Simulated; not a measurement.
**MgSe (P6_3mc): phonon inputs changed**

Which inputs matter for the phonons of MgSe (P6_3mc), and which break the run?

Program: an electronic-structure code. Level of theory: DFT LDA, scalar-relativistic, plane waves, norm-conserving pseudopotentials. Results are calculated unless marked as measured.

### Step 1. Set-up

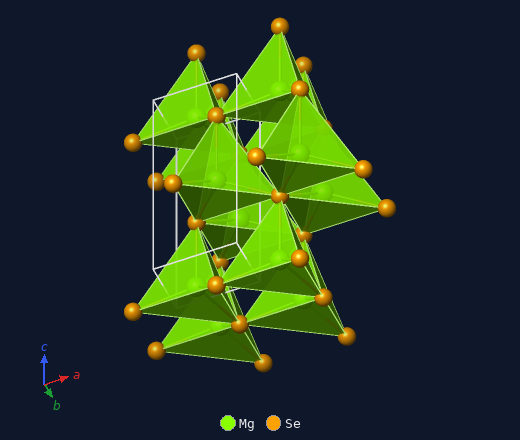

The starting structure, seen from a free direction (magnesium green, selenium orange). 2×2×1 cells are drawn. Some periodic images of atoms are drawn too.

### Step 2. Modes at Γ

The cell comes from relaxations at this level that are not shown. The zone centre is the only wavevector solved here; it holds the modes that light can see, as far as symmetry allows. The response to a homogeneous field gives the Born charges and the dielectric tensor, and its change with displacement the Raman tensors.

Input file input.yaml:

```yaml
crystal:
  lattice:
    - [4.1747118103, 0.0, 0.0]
    - [-2.0873559051, 3.6154064812, 0.0]
    - [0.0, 0.0, 6.7164525357]
  atoms:
    - { symbol: Mg, position: [0.6666666667, 0.3333333333, 0.497725247] }
    - { symbol: Mg, position: [0.3333333333, 0.6666666667, 0.997725247] }
    - { symbol: Se, position: [0.6666666667, 0.3333333333, 0.877274753] }
    - { symbol: Se, position: [0.3333333333, 0.6666666667, 0.377274753] }
kpoints:
  mp_grid: { grid: [6, 6, 4] }
hamiltonian:
  xc: lda
  pseudopotentials: { kind: nc }
scf:
  occupations: { method: fixed }
output:
  eigenvalues: true
phonons:
  method: dfpt
  dielectric: true
  rigid_motions: translations
  raman: true
```

Command:

```console
$ dft run input.yaml --threads 4 --pin off --max-ram 7168MiB --backend cpu --events-out ev --progress --plain --runs-dir out
```

The program printed:

```text
Engine: dft, aarch64-unknown-linux-gnu
Pseudopotentials: kind: nc
Pseudopotential: Mg, nc, valence charge 10, recommended cutoff 1142.878222 eV (normal), Mg.nc.paw (PseudoDojo's, or run here from an input of PseudoDojo's: the run reads no file of this project's for it)
Pseudopotential: Se, nc, valence charge 16, recommended cutoff 1170.089609 eV (normal), Se.nc.paw (PseudoDojo's, or run here from an input of PseudoDojo's: the run reads no file of this project's for it)
Functional definition: SPW92
  exchange = slater_x
  correlation = pw_c
Crystal: 4 atoms, lattice volume = 101.373 Å³
Basis set: ecut = 1170.089609 eV, 9211 PW (Γ), exchange–correlation on 96×96×160 points (8 copies of the dense FFT grid, shifted against one another)
Bands: 32, of which v1, the nominal top of the filled ones, is band 26 counted from 1 (25 counted from 0)
Symmetry: 12 space group operations
k-points: 47 of 144 (irreducible under 2 space group operations, time reversal used)
Non-local potential: Mg, projectors of the file, l = 0: 2, l = 1: 2
Non-local potential: Se, projectors of the file, l = 0: 2, l = 1: 2, l = 2: 2
Initial density: superposition of atomic densities (chi_scale 0.1, normalization cell, long waves kept (reshape's long-wave potential 0.00 eV rms))
Initial wavefunctions: pseudopotential atomic-orbital guess
Functional: x = slater, c = lda
SCF iter   1: F=—  HF=-9827.277406 eV  |F-HF|=—  |Δ(HF+E_count)|=         —  Δρ=6.13e-2  dr2=2.29e0  ethr=3.10e-3  ⟨swp⟩=5.0  Hψ=5454  notcnv=0  defer=173
preconditioner: auto → Resta (q_TF=auto, 2.441 Å⁻¹)  ε∞=3.2  [insulator: Δε(μ)=2.344 eV  Ē_g=9.867 eV  n_scr=22 (ndim 8)  ℏωp=14.8 eV  f_vac=0.033  ε∞_Penn≈3.2]
SCF iter   2: F=—  HF=-9826.367537 eV  |F-HF|=—  |Δ(HF+E_count)|=   9.10e-1  Δρ=2.50e-2  dr2=4.80e-1  ethr=3.10e-3  ⟨swp⟩=3.9  Hψ=3282  notcnv=0  defer=185
SCF iter   3: F=—  HF=-9826.161372 eV  |F-HF|=—  |Δ(HF+E_count)|=   2.06e-1  Δρ=5.71e-3  dr2=2.82e-2  ethr=9.23e-4  ⟨swp⟩=3.0  Hψ=2288  notcnv=0  defer=187
SCF iter   4: F=—  HF=-9826.155139 eV  |F-HF|=—  |Δ(HF+E_count)|=   6.23e-3  Δρ=8.42e-4  dr2=5.49e-4  ethr=5.42e-5  ⟨swp⟩=2.7  Hψ=1847  notcnv=0  defer=187
SCF iter   5: F=—  HF=-9826.155330 eV  |F-HF|=—  |Δ(HF+E_count)|=   1.91e-4  Δρ=2.92e-4  dr2=2.74e-5  ethr=1.06e-6  ⟨swp⟩=2.8  Hψ=2695  notcnv=0  defer=187
SCF iter   6: F=—  HF=-9826.155338 eV  |F-HF|=—  |Δ(HF+E_count)|=   8.66e-6  Δρ=4.54e-5  dr2=1.30e-6  ethr=5.26e-8  ⟨swp⟩=2.1  Hψ=2379  notcnv=0  defer=187
SCF iter   7: F=—  HF=-9826.155432 eV  |F-HF|=—  |Δ(HF+E_count)|=   9.38e-5  Δρ=8.62e-6  dr2=4.75e-8  ethr=2.50e-9  ⟨swp⟩=2.0  Hψ=1776  notcnv=0  defer=147
SCF iter   8: F=—  HF=-9826.155432 eV  |F-HF|=—  |Δ(HF+E_count)|=   3.43e-8  Δρ=1.35e-6  dr2=1.74e-9  ethr=9.13e-11  ⟨swp⟩=2.6  Hψ=2191  notcnv=0  defer=149
SCF iter   9: F=—  HF=-9826.155432 eV  |F-HF|=—  |Δ(HF+E_count)|=  5.40e-10  Δρ=4.41e-7  dr2=1.53e-10  ethr=1.00e-12  ⟨swp⟩=16.5  Hψ=11685  notcnv=0
SCF iter  10: F=-9826.155432 eV  HF=-9826.155432 eV  |F-HF|=1.82e-12  |Δ(HF+E_count)|=  3.64e-12  Δρ=1.00e-7  dr2=7.38e-12  ethr=1.00e-12  ⟨swp⟩=7.0  Hψ=7168  notcnv=0
SCF 1 converged in 10 iterations: F = -9826.155432 eV  dr2 = 7.38e-12
DFPT response loops at Γ: preconditioner auto → Resta (q_TF=auto, 2.441 Å⁻¹)  ε∞=4.9 (no band partly filled); β = 1.00, the filter's whole step (`scf.mixing.beta` (0.50) is not read by the response loops at its default; to damp them type it under 1.00, their step now; it binds the ground state too); Broyden in place of MSR1
── the response to a field inside a basis, on 10×10×6 k-points: an SCF that follows is theirs, and a resumed run solves both again ──
Bands: 27, of which v1, the nominal top of the filled ones, is band 26 counted from 1 (25 counted from 0)
k-points: 90
Initial density: handed on by an earlier stage of this run
Initial wavefunctions: pseudopotential atomic-orbital guess (no wavefunctions were taken with the density)
Eigensolver: Dense (90 Hₖ)
SCF iter   1: F=—  HF=-9826.131513 eV  |F-HF|=—  |Δ(HF+E_count)|=         —  Δρ=1.77e-4  dr2=3.85e-6  ethr=1.00e-1
preconditioner: auto → Resta (q_TF=auto, 2.441 Å⁻¹)  ε∞=4.1  [insulator: Δε(μ)=2.660 eV  Ē_g=8.329 eV  n_scr=22 (ndim 8)  ℏωp=14.8 eV  f_vac=0.095  ε∞_Penn≈4.1]
SCF iter   2: F=—  HF=-9826.131513 eV  |F-HF|=—  |Δ(HF+E_count)|=   6.76e-7  Δρ=8.98e-5  dr2=1.10e-6  ethr=7.40e-9
SCF iter   3: F=—  HF=-9826.131514 eV  |F-HF|=—  |Δ(HF+E_count)|=   3.96e-7  Δρ=4.92e-6  dr2=2.14e-8  ethr=2.12e-9
SCF iter   4: F=—  HF=-9826.131514 eV  |F-HF|=—  |Δ(HF+E_count)|=   6.88e-9  Δρ=9.94e-7  dr2=1.10e-9  ethr=4.11e-11
SCF iter   5: F=-9826.131514 eV  HF=-9826.131514 eV  |F-HF|=1.82e-12  |Δ(HF+E_count)|=  3.53e-10  Δρ=2.64e-7  dr2=7.41e-11  ethr=2.12e-12
SCF 1 converged in 5 iterations: F = -9826.131514 eV  dr2 = 7.41e-11
DFPT response loops at Γ: preconditioner auto → Resta (q_TF=auto, 2.441 Å⁻¹)  ε∞=4.7 (no band partly filled); β = 1.00, the filter's whole step (`scf.mixing.beta` (0.50) is not read by the response loops at its default; to damp them type it under 1.00, their step now; it binds the ground state too); Broyden in place of MSR1
DFPT response loops at Γ: mixed as the last ones told, above
WARN: field response: ε∞ stands inside a basis, on 10×10×6 points; the force constants stand on the 6×6×4 k-mesh, whose period is 11.37 times the interband length at k = (0.0000, 0.0000, 0.0000), direct gap 2.530 eV, under 14: take them and everything formed from them as unconverged, and compare with a denser kpoints.mp_grid
SCF converged after 10 iterations
Free energy (F): -9826.155432 eV
Harris-Foulkes:  -9826.155432 eV  (|F-HF|=1.82e-12)
Internal energy: -9826.155432 eV  (E = F + TS)
E sigma→0 (E₀):  -9826.155432 eV
Fermi energy:    4.594952 eV
--- Per-component energies (eV) ---
  E_band       = -1531.108977
  E_kinetic    = 6101.469530
  E_local      = -9258.076071  (includes V_loc(G=0)·N_el)
  E_nonlocal   = -3755.606980
  E_hartree    = 3428.164618
  E_xc         = -1719.327507
  E_vxc        = -1475.224720  (∫ρ·V_xc dr)
  E_ewald      = -4622.779021
  E_smearing   = -0.000000  (= −TS)
  E_closure    = 0.000000  (closes the sum)
  Σ components = -9826.155432   (vs F -9826.155432, Δ=0.00e0)
--- Band table (eV; the first three rows and the last of 47) ---
  k-point 0: bands = [... 22 lower, 4.0359, 4.5043, 4.5043, 4.5950, 7.1250, 8.3854, 11.3117, 11.3117, ... 2 higher]
  k-point 1: bands = [... 22 lower, 4.0999, 4.0999, 4.4308, 4.4308, 7.9373, 8.5307, 11.3002, 11.3002, ... 2 higher]
  k-point 2: bands = [... 22 lower, 4.2605, 4.2605, 4.2605, 4.2605, 8.6760, 8.6760, 11.5083, 11.5083, ... 2 higher]
  k-point 46: bands = [... 22 lower, 2.7501, 3.1767, 3.4649, 3.9499, 8.9912, 9.8190, 10.2316, 10.9413, ... 2 higher]
--- Phonons (Γ-DFPT): 4 representative perturbations + reference, on 47 of 144 k-points (Σ response iterations 16) ---
  k mesh reduced under 2 symmetry operations, with k and −k counted as one. Each operation leaves every solved perturbation unchanged. A smaller set is not considered because the run solves the response to a homogeneous field
  ASR residual: 1.118e-4 → 0.000e0 eV/Å²; symmetrization residual: 3.545e-5 eV/Å²
  ASR residual per site (eV/Å²): 1.12e-4 1.12e-4 7.25e-5 7.25e-5
  Γ frequencies (cm⁻¹): 0.00 0.00 0.00 54.24 54.24 162.99 268.62 277.22 277.22 281.34 281.34 296.77
  ε∞ (high-frequency dielectric tensor):
        4.750460    -0.000000     0.000000
       -0.000000     4.750460    -0.000000
        0.000000    -0.000000     4.888306
  ε⁰ (static dielectric tensor: ions relaxed, cell fixed):
        7.032249    -0.000000     0.000000
       -0.000000     7.032249    -0.000000
        0.000000    -0.000000     7.624693
  ε⁰ − ε∞ (ionic part):
        2.281789    -0.000000     0.000000
       -0.000000     2.281789    -0.000000
        0.000000    -0.000000     2.736387
  softest optical mode at Γ: 54.24 cm⁻¹; the repairs (sum rule, projections) moved no ω² at Γ by more than (2.45 cm⁻¹)²
  Born effective charges Z* (e; rows j = field, columns β = displacement):
    site 0:
         1.85943   -0.00000    0.00000
        -0.00000    1.85943    0.00000
         0.00000    0.00000    1.94420
    site 1:
         1.85943   -0.00000    0.00000
        -0.00000    1.85943   -0.00000
        -0.00000   -0.00000    1.94420
    site 2:
        -1.85943    0.00000   -0.00000
        -0.00000   -1.85943   -0.00000
        -0.00000    0.00000   -1.94420
    site 3:
        -1.85943    0.00000   -0.00000
         0.00000   -1.85943   -0.00000
        -0.00000   -0.00000   -1.94420
  Z* charge neutrality: 2.184e-3 e pre-enforcement
  solved inside a basis spanned on kpoints, on 10×10×6 k-points transformed towards the longest dipole: ε∞ is read to err by 1.3e-2, Z* by 1.7e-2 e (field_mesh: kpoints solves on kpoints); Z* is corrected for what the basis lacks
  Raman tensors (in the event stream and the table raman_tensors.tsv): an entry may err by 6.0e-1 Å², one of the second-order susceptibility by 8.4e-1 pm/V (basis, points and sum rule); their sum over the sites missed zero by 1.579e-4 Å² ahead of its enforcement
  optical modes at Γ without the LO–TO term, one row a degenerate level:
      ω (cm⁻¹)  modes    IR ((D/Å)²/amu)  static Raman (Å⁴/amu)  depolarisation
         54.24      2             0.0000                 0.1680           0.750
        162.99      1             0.0000                 0.0000               —
        268.62      1             9.3845                16.3107           0.683
        277.22      2             0.0000                 5.3853           0.750
        281.34      2            17.1680                 5.4896           0.750
        296.77      1             0.0000                 0.0000               —
  optical modes at Γ + LO–TO along q̂ = [1.0000, 0.0000, 0.0000]:
      ω (cm⁻¹)  modes    IR ((D/Å)²/amu)  static Raman (Å⁴/amu)  depolarisation
         54.24      2             0.0000                 0.1680           0.750
        162.99      1             0.0000                 0.0000               —
        268.62      1             9.3845                16.3107           0.683
        277.22      2             0.0000                 5.3853           0.750
        281.34      1             8.5840                 2.7448           0.750
        296.77      1             0.0000                 0.0000               —
        342.30      1             8.5840                 6.1058           0.750
  optical modes at Γ + LO–TO along q̂ = [0.0000, 1.0000, 0.0000]:
      ω (cm⁻¹)  modes    IR ((D/Å)²/amu)  static Raman (Å⁴/amu)  depolarisation
         54.24      2             0.0000                 0.1680           0.750
        162.99      1             0.0000                 0.0000               —
        268.62      1             9.3845                16.3107           0.683
        277.22      2             0.0000                 5.3853           0.750
        281.34      1             8.5840                 2.7448           0.750
        296.77      1             0.0000                 0.0000               —
        342.30      1             8.5840                 6.1058           0.750
  optical modes at Γ + LO–TO along q̂ = [0.0000, 0.0000, 1.0000]:
      ω (cm⁻¹)  modes    IR ((D/Å)²/amu)  static Raman (Å⁴/amu)  depolarisation
         54.24      2             0.0000                 0.1680           0.750
        162.99      1             0.0000                 0.0000               —
        277.22      2             0.0000                 5.3853           0.750
        281.34      2            17.1680                 5.4896           0.750
        296.77      1             0.0000                 0.0000               —
        335.48      1             9.3845                24.1376           0.735
```

Wall time 30 min (4 threads of Arm Neoverse N1, shared host); peak memory 2.9 GiB.

The column dr2 measures how far the density is from self-consistency, as an energy; F and HF (Harris–Foulkes) agree once it is small.

Numbers from this step:

* gap on the k-mesh: 2.530 eV
* volume per atom: 25.34 Å³
* sum-rule residual before enforcement: 1.12e-4 eV/Å²
* miss of the charge sum rule: 0.002184 e
* estimated error of the dielectric tensor: 0.01336
* estimated error of the Born charges: 0.01726 e
* point group: 6mm
* highest optical mode at the zone centre (no LO-TO term): 296.8 cm⁻¹
* lowest optical zone-centre mode: 54.24 cm⁻¹
* mean high-frequency dielectric constant: 4.796
* largest Born charge (third of the trace): 1.888 e
* mean static dielectric constant: 7.230
* top of the zone-centre spectrum with the field: 342.3 cm⁻¹

Without the LO-TO term. Patterns of degenerate modes are one choice out of their space. The modes at Γ (shares of kinetic energy by element, %):

```csv
mode,frequency (cm⁻¹),symmetry,Mg %,Se %
1,0.0,acoustic,24,76
2,0.0,acoustic,24,76
3,0.0,acoustic,24,76
4,54.2,E2,23,77
5,54.2,E2,23,77
6,163.0,B1,4,96
7,268.6,A1,76,24
8,277.2,E2,77,23
9,277.2,E2,77,23
10,281.3,E1,76,24
11,281.3,E1,76,24
12,296.8,B1,96,4
```

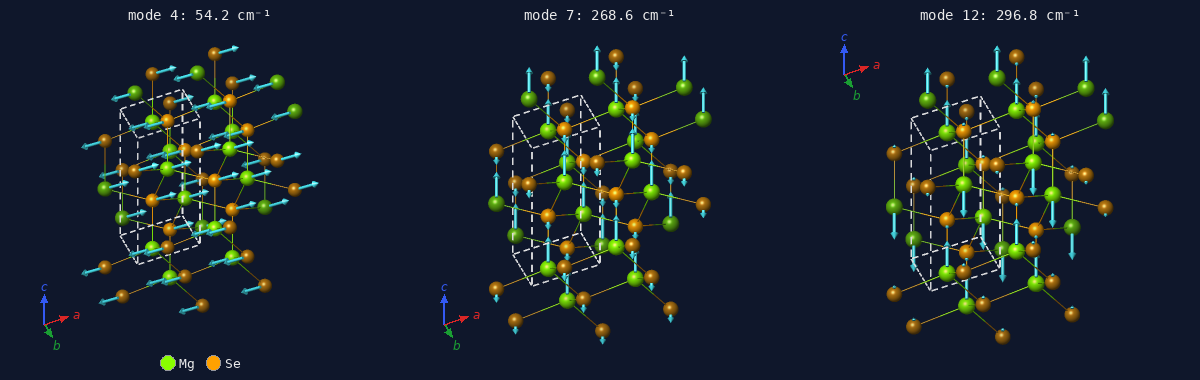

Displacement patterns of modes 4, 7 and 12 at Γ; arrows are exaggerated. 2×2×1 cells are drawn. Some periodic images of atoms are drawn too.

Before it was imposed, the acoustic sum rule was missed by 1.1e-4 eV/Å² and the charge sum rule by 0.0022 e. Small misses are needed for a sound result but don't prove that mesh and cutoff are converged. The lowest optical mode is real, 54.2 cm⁻¹.

The log warns of the k mesh: “the force constants stand on the 6×6×4 k-mesh, whose period is 11.37 times the interband length at k = (0.0000, 0.0000, 0.0000), direct gap 2.530 eV, under 14: take them and everything formed from them as unconverged”.

### Step 3. Test: a path without a q mesh

The change under test: a path without a q mesh. Against the base run the input also has no field response, no Raman tensors and a cap on SCF iterations.

Changes to input.yaml since step 2:

```diff
@@ -17,2 +17,3 @@
   occupations: { method: fixed }
+  max_iter: 50
 output:
@@ -21,4 +22,2 @@
   method: dfpt
-  dielectric: true
-  rigid_motions: translations
-  raman: true
+  qpath: { path: [[0, 0, 0], [0.5, 0, 0]], npoints: 10 }
```

The program printed:

```text
Error: invalid value for `phonons.qpath`: set with method: dfpt but no qmesh — the dispersion is interpolated from the force constants that qmesh's solves give; without qmesh the run has at most the zone centre's force constants, and it interpolates nothing from them; set qmesh ([4, 4, 4], say), the mesh of wave vectors that is solved, alongside qpath
```

Wall time 0.02 s (4 threads); peak memory 0.07 GiB.

The program refused the input before any cycle.

The program's message: “Error: invalid value for `phonons.qpath`: set with method: dfpt but no qmesh — the dispersion is interpolated from the force constants that qmesh's solves give; without qmesh the run has at most the z …”

The fault put into the input: a path without a q mesh.

### Step 4. Summary of results

```
highest optical mode at the zone centre (no LO-TO term), base : 297 cm⁻¹
lowest optical zone-centre mode, base                         : 54.2 cm⁻¹
```

What this shows: With a path without a q mesh the run was refused at the start: a path without a q mesh. With the field response the log warns that the k mesh is coarse for the force constants too, so the frequencies may not be converged. These are harmonic frequencies at zero temperature: anharmonic shifts, linewidths and thermal expansion are left out.

[Logs are printed without paths, hosts, clocks, repeated set-up lines and the standing remarks that a program may print on its own settings, such as how far it seeks lower states.]

[Hosts, paths, dates, database ids (printed as entryN), source tags and the programs' standing remarks are cut or masked in the printed files.]
